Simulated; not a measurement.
# CoSi (P2_13): in-plane stress against strain, fitted and tested on a withheld row

The database entry behind the starting cell differs from later determinations by our own check (0.1 to 0.3 % short, probably kX units), so it need not match the best structure at ambient conditions.

System: CoSi (P2_13), 4 Si and 4 Co in the cell. From the study “CoSi (P2_13): modes against biaxial strain in the (001) plane”.

Method: DFT PBEsol, scalar-relativistic, plane waves, PAW; PAW set soft_1. Settings shared by all rows: cutoff 420 eV, 8×8×8 k-mesh. The runs are without spin polarisation, although Co often carries a moment. The PAW files were made for PBE; the program adapts parts of them to the functional of the run, but their partial waves stay those of PBE, an approximation that was not tested in this session. Only the zone centre was solved, so an instability at another wavevector cannot show here.

Stress is positive in compression; energies are extrapolated to zero smearing, and E0 is that at rest; the edges not held and the atoms are relaxed in each cell; all runs use 8×8×8 k points and Methfessel-Paxton smearing of 0.2 eV.

Results; the value marked ? is withheld:

```tsv
strain (%)	in-plane stress (GPa)
-4	20.68
-3	14.97
-2	9.60
-1	4.60
0	0.00
1	-4.21
2	-8.02
3	?
4	-14.49
```

**Question.** Choose a law, fit it, and give the withheld in-plane stress (strain = 3 %).

**Law.** Hooke's law makes the stress proportional to the strain at first, and higher-order elasticity bends the line, so a cubic is fitted; stress is positive in compression. In symbols, σ = c0 + c1 x + c2 x² + c3 x³, x in %, with in-plane stress in GPa.

**Fit.** Least squares on 8 rows gives c0 = 0.0079039, c1 = -4.4101, c2 = 0.19331 and c3 = 8.2669e-4.

```tsv
strain (%)	computed	fit	computed − fit
-4	20.68	20.688	-0.008
-3	14.97	14.956	0.014
-2	9.60	9.595	0.005
-1	4.60	4.610	-0.010
0	0.00	0.008	-0.008
1	-4.21	-4.208	-0.002
2	-8.02	-8.032	0.012
4	-14.49	-14.487	-0.003
```

The slope at zero strain gives a biaxial modulus of −100 c1 = 441 GPa in the (001) plane.

**Prediction.** At strain = 3 % the law predicts -11.460 GPa. The computed value is -11.45 GPa, 0.010 above the prediction (0.1 % of it). The row lies between fitted rows, so this is an interpolation. The miss is about equal to the rms residual of the fit, 0.009.

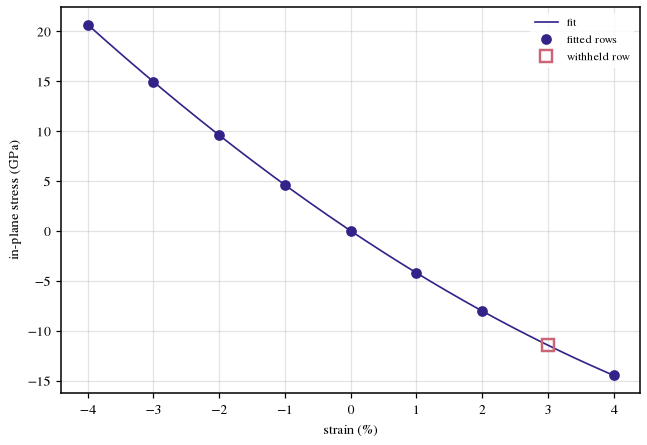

The rows, the fitted law and the withheld row.

Measured cost of this study's runs, whether or not they are used above (PBEsol, CoSi, 8 atoms, k-mesh 8×8×8, cutoff 420 eV), all on 4 threads of Arm Neoverse V1, shared host:

| run | runs | wall time |
| --- | --- | --- |
| cell relaxation | 10 | 22 to 91 s each |
| DFPT phonons | 9 | 2.2 to 4.7 min each |

[Logs are printed without paths, hosts, clocks, repeated set-up lines and the standing remarks that a program may print on its own settings, such as how far it seeks lower states.]

[Hosts, paths, dates, database ids (printed as entryN), source tags and the programs' standing remarks are cut or masked in the printed files.]
